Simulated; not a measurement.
# C4H6F2O: reading failed and doubtful runs

Aim: try 3 inputs for C4H6F2O as typed, read how each ends, and find what has to change.

Method: the settings change from run to run; program: unnamed code, Gaussian basis.

## 1. The molecule

The geometry comes from an earlier relaxation with PBE0-D4 in a triple-zeta def2 set; it is a stationary point, not always the lowest conformer.

SMILES `F[C@@H]1CO[C@@H](F)C1`, 13 atoms, charge 0, spin multiplicity 1.

Atoms are counted from 1 here; the program's logs count them from 0.

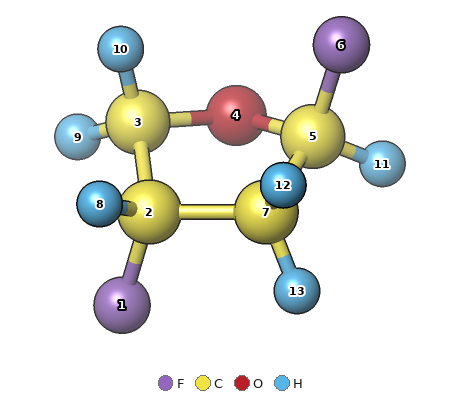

The structure; fluorine purple, carbon yellow, oxygen red, hydrogen blue; atoms are numbered from 1 in the order of the file.

## 2. Input 1

in.yaml reads:

```yaml
crystal:
  periodic: [false, false, false]
  atoms:
    - {symbol: F, position_ang: [-0.354409, -1.399765, -1.602165]}
    - {symbol: C, position_ang: [0.453319, -0.702988, -0.715080]}
    - {symbol: C, position_ang: [0.130095, -1.114770, 0.705783]}
    - {symbol: O, position_ang: [-0.909435, -0.235402, 1.114962]}
    - {symbol: C, position_ang: [-0.649699, 1.002030, 0.577267]}
    - {symbol: F, position_ang: [0.173222, 1.725371, 1.433773]}
    - {symbol: C, position_ang: [0.089426, 0.776927, -0.738990]}
    - {symbol: H, position_ang: [1.487668, -0.909360, -0.996376]}
    - {symbol: H, position_ang: [-0.237251, -2.138217, 0.767760]}
    - {symbol: H, position_ang: [1.007640, -0.997690, 1.351786]}
    - {symbol: H, position_ang: [-1.586189, 1.556913, 0.510607]}
    - {symbol: H, position_ang: [0.963812, 1.424459, -0.794675]}
    - {symbol: H, position_ang: [-0.547998, 0.977694, -1.599953]}
basis:
  gaussian: {orbitals: cc-pVTZ}
magnetization: {spin_polarized: true, initial_magnetization: 6}
hamiltonian: {xc: {name: BHLYP}}
scf: {lower_state_search: light}
output: {forces: true}
```

The run is started by

```sh
> dft run in.yaml --threads 4 --pin off --events-out ev --progress --plain --max-ram 11315MiB
```

The log of the run:

```text
Functional definition: BHLYP
  name "BHLYP"
  cite "Becke, J. Chem. Phys. 98, 1372 (1993) doi:10.1063/1.464304"
  cite "Becke, Phys. Rev. A 38, 3098 (1988) doi:10.1103/PhysRevA.38.3098"
  cite "Lee, Yang & Parr, Phys. Rev. B 37, 785 (1988) doi:10.1103/PhysRevB.37.785"
  parameter a = 0.5
  exchange = (1 - a)*b88_x + a*exact_x
  correlation = lyp_c
1678 factors; their error is unknown
mean field evaluation 1: about -11689.3048 eV, gradient 3.3e1 eV
mean field evaluation 2: about -11684.2588 eV, gradient 4.9e1 eV
mean field evaluation 4: about -11695.1267 eV, gradient 9.1e0 eV
mean field evaluation 8: about -11695.8421 eV, gradient 1.2e0 eV
mean field evaluation 16: about -11696.2464 eV, gradient 3.2e-2 eV
mean field evaluation 32: about -11696.0302 eV, gradient 1.3e0 eV
mean field -11696.24645768 eV, -429.8291293193 hartree, gradient 2.6e-5 eV, S^2 12.020323; 6 other end points of the search recorded, 0 dependent functions left out
the calculation of the forces begins
reference -11696.24665273 eV, -429.8291364871 hartree; 31, 25 occupied and 263, 269 virtual orbitals, 1678 factors
Total energy: -11696.24665273 eV, -429.8291364871 hartree
Atom 0 at    -0.354409    -1.399765    -1.602165 Å, force    -3.233137    -4.543016    -5.716184 eV/Å
Atom 1 at     0.453319    -0.702988    -0.715080 Å, force    -0.869148     4.400659     4.701094 eV/Å
Atom 2 at     0.130095    -1.114770     0.705783 Å, force     7.506052    -8.315860    -0.424696 eV/Å
Atom 3 at    -0.909435    -0.235402     1.114962 Å, force    -6.530113     6.082724     4.369072 eV/Å
Atom 4 at    -0.649699     1.002030     0.577267 Å, force     0.708302     3.058878    -0.524110 eV/Å
Atom 5 at     0.173222     1.725371     1.433773 Å, force    -1.094542    -1.220267    -0.517100 eV/Å
Atom 6 at     0.089426     0.776927    -0.738990 Å, force    -0.476949     2.185522     1.064126 eV/Å
Atom 7 at     1.487668    -0.909360    -0.996376 Å, force     3.610843    -0.827879    -1.323921 eV/Å
Atom 8 at    -0.237251    -2.138217     0.767760 Å, force    -0.027631    -0.859980    -0.680080 eV/Å
Atom 9 at     1.007640    -0.997690     1.351786 Å, force     0.297055     0.090404     0.525111 eV/Å
Atom 10 at    -1.586189     1.556913     0.510607 Å, force     0.038219     0.104413    -0.499650 eV/Å
Atom 11 at     0.963812     1.424459    -0.794675 Å, force     1.036151    -0.094671     0.007753 eV/Å
Atom 12 at    -0.547998     0.977694    -1.599953 Å, force    -0.965100    -0.060925    -0.981414 eV/Å
Dipole moment:    -0.776328     0.164471     0.130090 e Å
```

Run time: 39 s. Hardware: 4 threads of Intel Xeon Platinum 8259CL at 2.50GHz, shared host; peak memory 1.7 GiB.

**Diagnosis.** The run converged, but a converged run isn't a right one. The spin is set far too high for this molecule. It asks for 6 unpaired electrons; the ground state has 0. Its energy belongs to an excited spin state, not the ground state. Fix: set initial_magnetization back to that of the ground state.

## 3. Input 2

in.yaml reads:

```yaml
crystal:
  periodic: [false, false, false]
  atoms:
    - {symbol: F, position_ang: [-0.354409, -1.399765, -1.602165]}
    - {symbol: C, position_ang: [0.453319, -0.702988, -0.715080]}
    - {symbol: C, position_ang: [0.130095, -1.114770, 0.705783]}
    - {symbol: O, position_ang: [-0.909435, -0.235402, 1.114962]}
    - {symbol: C, position_ang: [-0.649699, 1.002030, 0.577267]}
    - {symbol: F, position_ang: [0.173222, 1.725371, 1.433773]}
    - {symbol: C, position_ang: [0.089426, 0.776927, -0.738990]}
    - {symbol: H, position_ang: [1.487668, -0.909360, -0.996376]}
    - {symbol: H, position_ang: [-0.237251, -2.138217, 0.767760]}
    - {symbol: H, position_ang: [1.007640, -0.997690, 1.351786]}
    - {symbol: H, position_ang: [-1.586189, 1.556913, 0.510607]}
    - {symbol: H, position_ang: [0.963812, 1.424459, -0.794675]}
    - {symbol: H, position_ang: [-0.547998, 0.977694, -1.599953]}
basis:
  gaussian: {orbitals: def2-TZVPD, final_grid: {core_spheres: 1, valence_spheres: 1, degree: 3}}
hamiltonian: {xc: {name: PBE}}
scf: {lower_state_search: off}
output: {forces: true}
```

The command is unchanged.

The log of the run:

```text
Functional definition: PBE
  name "PBE"
  cite "Perdew, Burke & Ernzerhof, Phys. Rev. Lett. 77, 3865 (1996) doi:10.1103/PhysRevLett.77.3865"
  parent pbe
  parameter kappa = 0.804
  parameter beta = 0.06672455060314922
  exchange = pbe_x(kappa = kappa, mu = beta*pi^2/3)
  correlation = pbe_c(beta = beta)
these checks for a lower state are left out or cut short: stability, starts, cluster_reference, orbital_swaps, neighbouring_geometries, increment
1580 factors; their error is unknown
mean field evaluation 1: about -11708.1711 eV, gradient 7.0e1 eV
mean field evaluation 2: about -11691.4710 eV, gradient 1.1e2 eV
mean field evaluation 4: about -11718.4320 eV, gradient 1.1e1 eV
mean field evaluation 8: about -11663.0111 eV, gradient 4.8e2 eV
mean field evaluation 16: about -11956.2159 eV, gradient 5.0e1 eV
a density is far from that of the atoms, so the factors are made again for it
3215 factors; integrals over basis functions are off by at most 4.7e-5 eV
mean field evaluation 32: about -11718.5581 eV, gradient 1.1e0 eV
mean field -11988.12855729 eV, -440.5555986350 hartree, gradient 2.7e-6 eV, S^2 0.000000; 0 other end points of the search recorded, 0 dependent functions left out
the calculation of the forces begins
reference -11988.12855741 eV, -440.5555986396 hartree; 28, 28 occupied and 294, 294 virtual orbitals, 3215 factors
Total energy: -11988.12855741 eV, -440.5555986396 hartree
Atom 0 at    -0.354409    -1.399765    -1.602165 Å, force   -30.710336   -52.419221   -27.879833 eV/Å
Atom 1 at     0.453319    -0.702988    -0.715080 Å, force     2.820393    69.348359    62.549196 eV/Å
Atom 2 at     0.130095    -1.114770     0.705783 Å, force    38.999265   -15.851499   -67.811178 eV/Å
Atom 3 at    -0.909435    -0.235402     1.114962 Å, force    -0.325912   105.457726    -3.106065 eV/Å
Atom 4 at    -0.649699     1.002030     0.577267 Å, force   -51.050779  -105.251809   -14.688011 eV/Å
Atom 5 at     0.173222     1.725371     1.433773 Å, force    37.879860    21.028340    26.164291 eV/Å
Atom 6 at     0.089426     0.776927    -0.738990 Å, force    10.172413    -2.289089     8.130210 eV/Å
Atom 7 at     1.487668    -0.909360    -0.996376 Å, force    -5.729029     4.276656    13.558939 eV/Å
Atom 8 at    -0.237251    -2.138217     0.767760 Å, force    -1.916732    -3.712150     1.111518 eV/Å
Atom 9 at     1.007640    -0.997690     1.351786 Å, force    -5.904911    -7.510878     4.468182 eV/Å
Atom 10 at    -1.586189     1.556913     0.510607 Å, force    -0.375059   -13.974985    -5.176894 eV/Å
Atom 11 at     0.963812     1.424459    -0.794675 Å, force    -1.121397    -3.561777    -0.785015 eV/Å
Atom 12 at    -0.547998     0.977694    -1.599953 Å, force     7.262224     4.460327     3.464658 eV/Å
Dipole moment:     2.621303    -0.053211    -1.404222 e Å
Checks for a lower state left out: stability, starts, cluster_reference, orbital_swaps, neighbouring_geometries, increment
```

Wall time 31 s (4 threads of Intel Xeon Platinum 8259CL at 2.50GHz, shared host); peak memory 1.9 GiB.

What is wrong: It ended without an error, which proves nothing about the input. The integration grid is far too coarse. Its energy carries the error of the grid. Cure: drop final_grid and take the default grid.

## 4. Input 3

in.yaml reads:

```yaml
crystal:
  periodic: [false, false, false]
  atoms:
    - {symbol: F, position_ang: [-0.248086, -0.839859, -0.961299]}
    - {symbol: C, position_ang: [0.271991, -0.492092, -0.429048]}
    - {symbol: C, position_ang: [0.078057, -0.780339, 0.423470]}
    - {symbol: O, position_ang: [-0.545661, -0.164782, 0.668977]}
    - {symbol: C, position_ang: [-0.454789, 0.601218, 0.346360]}
    - {symbol: F, position_ang: [0.103933, 1.035223, 0.860264]}
    - {symbol: C, position_ang: [0.062598, 0.466156, -0.443394]}
    - {symbol: H, position_ang: [1.041367, -0.545616, -0.597826]}
    - {symbol: H, position_ang: [-0.166076, -1.496752, 0.460656]}
    - {symbol: H, position_ang: [0.705348, -0.698383, 0.811072]}
    - {symbol: H, position_ang: [-1.110333, 1.089839, 0.306364]}
    - {symbol: H, position_ang: [0.674669, 0.854675, -0.476805]}
    - {symbol: H, position_ang: [-0.328799, 0.586616, -1.119967]}
basis:
  gaussian: {orbitals: cc-pVTZ-DK}
magnetization: {spin_polarized: true, initial_magnetization: 2}
hamiltonian: {xc: {name: RPBE}, dispersion: d3bj, pseudopotentials: {relativity: scalar}}
accuracy: high
output: {forces: true}
```

Same command.

The log of the run:

```text
Functional definition: RPBE
  name "RPBE"
  cite "Hammer, Hansen & Nørskov, Phys. Rev. B 59, 7413 (1999) doi:10.1103/PhysRevB.59.7413"
  cite "Perdew, Burke & Ernzerhof, Phys. Rev. Lett. 77, 3865 (1996) doi:10.1103/PhysRevLett.77.3865"
  parameter kappa = 0.804
  parameter beta = 0.06672455060314922
  exchange = rpbe_x(kappa = kappa, mu = beta*pi^2/3)
  correlation = pbe_c(beta = beta)
4817 factors; integrals over basis functions are off by at most 3.7e-9 eV
mean field evaluation 1: about -11480.5652 eV, gradient 1.7e2 eV
mean field evaluation 2: about -10898.2066 eV, gradient 4.1e2 eV
mean field evaluation 4: about -11555.1422 eV, gradient 5.6e1 eV
mean field evaluation 8: about -11565.5385 eV, gradient 5.6e0 eV
mean field evaluation 16: about -11565.6874 eV, gradient 2.4e-2 eV
mean field evaluation 32: about -11565.6873 eV, gradient 4.7e-6 eV
mean field evaluation 64: about -11565.6668 eV, gradient 2.1e0 eV
mean field -11565.68734795 eV, -425.0311705326 hartree, gradient 4.0e-8 eV, S^2 2.000851; 10 other end points of the search recorded, 0 dependent functions left out
the calculation of the forces begins
reference -11565.68735103 eV, -425.0311706459 hartree; 29, 27 occupied and 265, 267 virtual orbitals, 4817 factors
Total energy: -11567.63079112 eV, -425.1025907520 hartree
Relativity: scalar
Atom 0 at    -0.248086    -0.839859    -0.961299 Å, force   -99.460790   -76.811133  -113.555128 eV/Å
Atom 1 at     0.271991    -0.492092    -0.429048 Å, force   109.540540    20.526481     5.032274 eV/Å
Atom 2 at     0.078057    -0.780339     0.423470 Å, force    23.245356   -66.717910    56.297598 eV/Å
Atom 3 at    -0.545661    -0.164782     0.668977 Å, force  -100.118037   -83.772812    89.643584 eV/Å
Atom 4 at    -0.454789     0.601218     0.346360 Å, force   -79.587524    76.325914   -41.606455 eV/Å
Atom 5 at     0.103933     1.035223     0.860264 Å, force    79.762561    77.739797    80.066818 eV/Å
Atom 6 at     0.062598     0.466156    -0.443394 Å, force    16.699812    44.098639   -62.349428 eV/Å
Atom 7 at     1.041367    -0.545616    -0.597826 Å, force    27.592063    -2.921907    -7.292296 eV/Å
Atom 8 at    -0.166076    -1.496752     0.460656 Å, force    -7.497456   -31.439702     3.572497 eV/Å
Atom 9 at     0.705348    -0.698383     0.811072 Å, force    31.380051     0.314232    20.219485 eV/Å
Atom 10 at    -1.110333     1.089839     0.306364 Å, force   -21.410614    13.032307    -3.295693 eV/Å
Atom 11 at     0.674669     0.854675    -0.476805 Å, force    31.216814    21.891592    -4.955465 eV/Å
Atom 12 at    -0.328799     0.586616    -1.119967 Å, force   -11.362777     7.734501   -21.777791 eV/Å
Dipole moment:    -0.575789     0.049251     0.071351 e Å
```

Wall time 59 s (4 threads of Intel Xeon Platinum 8259CL at 2.50GHz, shared host); peak memory 3.1 GiB.

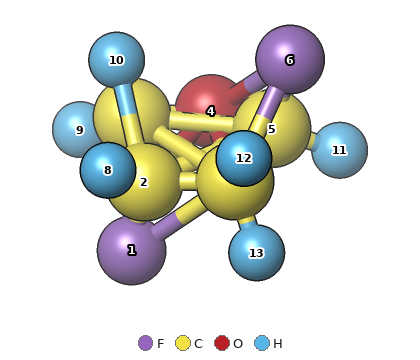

The geometry of this input.

What is wrong: The run converged, but a converged run isn't a right one. The geometry is squeezed well below its size. The shortest distance is 0.73 Å (C7–H12), against 1.09 Å in the relaxed molecule. It also asks for charge 0 and multiplicity 3, another species or state than the molecule above. Its energy is no property of the relaxed molecule. To mend it, use the relaxed coordinates, and set charge and spin to those of the species named.

## 5. How the tries ended

```csv
input,level,ended,cause,time
1,BHLYP/cc-pVTZ,converged,the spin is set far too high for this molecule,39 s
2,PBE/def2-TZVPD,converged,the integration grid is far too coarse,31 s
3,RPBE/cc-pVTZ-DK,converged,the geometry is squeezed well below its size,59 s
```

**Reading.** 3 converged. The dangerous case is the input that converges on a wrong geometry, charge, spin, basis or grid: often only a look at the input shows it.
